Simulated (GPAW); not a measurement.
# X-ray absorption near the As K edge of AsP

AsP, trigonal, space group R3m (No. 160); a = 3.685 Å and c = 9.979 Å. The nearest neighbours of the As atom in question are six P at 2.45 to 3.00 Å. The As K edge was computed with LDA in GPAW, from dipole transitions into the empty bands. One of the 14 atoms of the repeated cell carries a core hole, and the excited electron sits in the lowest empty state. The lines are broadened by a Gaussian of 2.14 eV full width that widens to 3.5 eV at 25 eV.

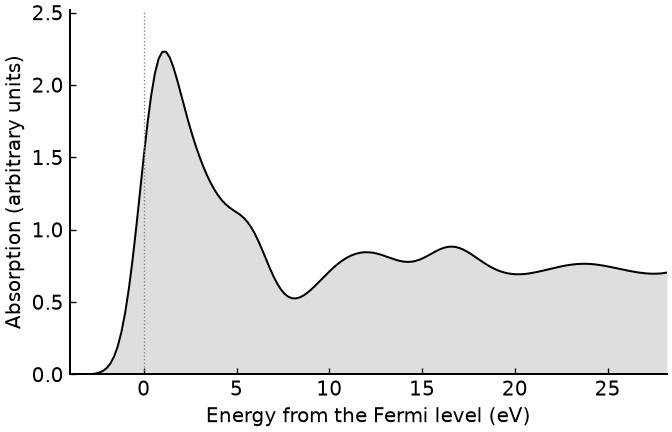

## Exercises

1. At what energy does the absorption peak in the range shown?
2. Which states does this edge probe?

## Answers

1. 1.1 eV above the Fermi level.
2. The dipole rule lets the 1s electron go into empty p states of the As atom alone.

Only 6.5 Å part a hole from its images, so a larger cell could change the shape somewhat. The run says nothing on whether this crystal structure is the stable one.

Wall times of the underlying runs (GPAW, LDA, AsP, cutoff 430 eV), all on 4 MPI ranks of Arm Neoverse V1, shared host:

| run | atoms | k-mesh | spectrum's k-mesh | empty bands | core hole | wall time |
| --- | --- | --- | --- | --- | --- | --- |
| SCF | 2 | 8×8×8 | – | – | – | 6.3 s |
| core-level spectrum | 14 | 4×4×4 | 4×4×4 | 165 | XCH | 6 min |
